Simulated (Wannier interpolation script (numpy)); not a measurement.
# Spin Hall conductivity of HfTc

HfTc in the cubic space group Pm3̄m; a = 3.270 Å. PBE with spin–orbit coupling in Quantum ESPRESSO, Wannier interpolation from 4 × 4 × 4 to 76 × 76 × 76 k-points, with Fermi occupations at 300 K. In σ^z_xy the upper letter is the direction of the spin, the lower ones those of current and field. The unit, (ħ/e) S/cm, gives half the numbers of ħ/2e. In this cubic crystal one number holds for every such set of perpendicular axes, up to the sign.

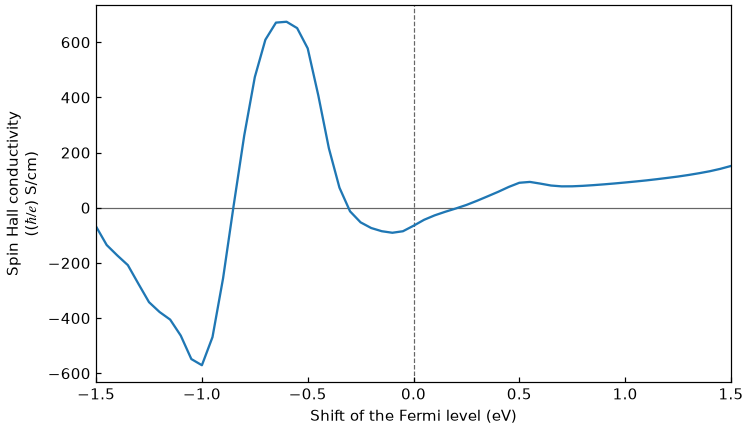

The spin Hall conductivity of the neutral crystal, at zero shift, is −65 (ħ/e) S/cm. A shift by up to 0.1 eV either way takes it anywhere between −91 and −28 (ħ/e) S/cm. The curve crosses zero at about −0.85, −0.30 and +0.20 eV. The curve lies farthest from zero at −0.60 eV, with 674 (ħ/e) S/cm. Other potentials or Wannier functions can move such values by a tenth or more. Small kinks in the curve can come from the finite mesh. The bands are held fixed while the Fermi level moves. The sum holds the intrinsic contribution only, without scattering. Whether HfTc has this structure at room temperature isn't tested here.

Unless a measurement is named, the values are calculated.

Wall times in the study that this comes from, which may hold more runs than are used here (PBE, spin-orbit, HfTc, 2 atoms, cutoff 966 eV), on shared hosts:

| program | run | k-mesh | hardware | wall time |
| --- | --- | --- | --- | --- |
| Quantum ESPRESSO's pw.x | SCF | 7×7×7 | 2 MPI ranks of Arm Neoverse V1 | 46 s |
| Quantum ESPRESSO's pw.x | states at fixed density | 4×4×4 | 2 MPI ranks of Arm Neoverse V1 | 4.2 min |
| Wannier interpolation script | sums over meshes up to 76×76×76 | 4×4×4 | 2 threads of Arm Neoverse V1 | 51 s |

Each time is that of one step. Some steps read the files of earlier runs, which need not all be listed here.
